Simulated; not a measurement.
# Phonon dispersion of Ti₃InC

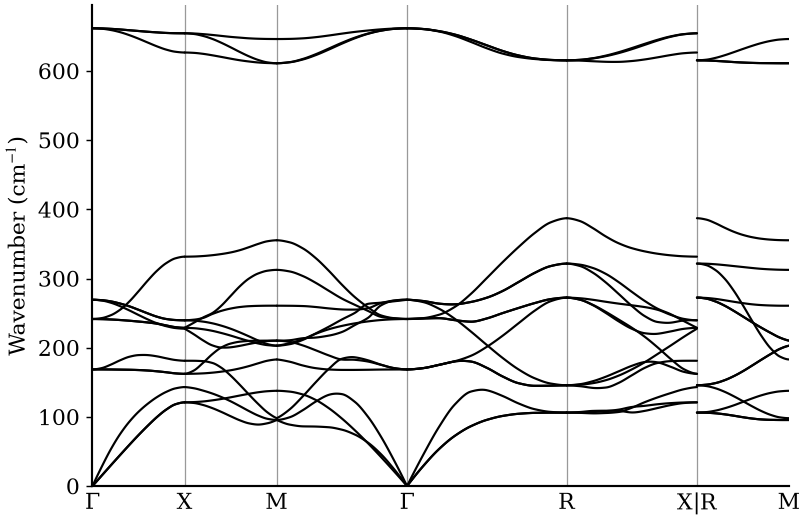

Ti₃InC, cubic, space group Pm3̄m (No. 221), with a = 4.198 Å. The plot shows phonons computed with PBEsol by density-functional perturbation theory on 4 × 4 × 4 wavevectors (a plane-wave cutoff of 420 eV and 8 × 8 × 8 k-points), at the computed lattice constants.

The primitive cell holds five atoms, which makes 15 branches: three acoustic ones and 12 optical ones. A gap from 387 to 611 cm⁻¹ parts the lower 12 branches from the upper 3 on these lines. The slopes of the acoustic branches next to Γ give speeds of sound towards X of 3.8 km/s for the two transverse waves and 7.0 km/s for the longitudinal one. Along Γ–X, for example, the two lowest branches coincide: they are the transverse acoustic pair, which reaches 121 cm⁻¹ at X. The zero-point energy comes to 53 meV per atom.

Whether Ti₃InC takes this structure at room conditions isn't tested here.

The run (DFPT phonons, PBEsol, Ti3InC, 5 atoms, k-mesh 8×8×8, cutoff 420 eV, q-mesh 4×4×4) took 21 min on 4 threads of Arm Neoverse V1, shared host.
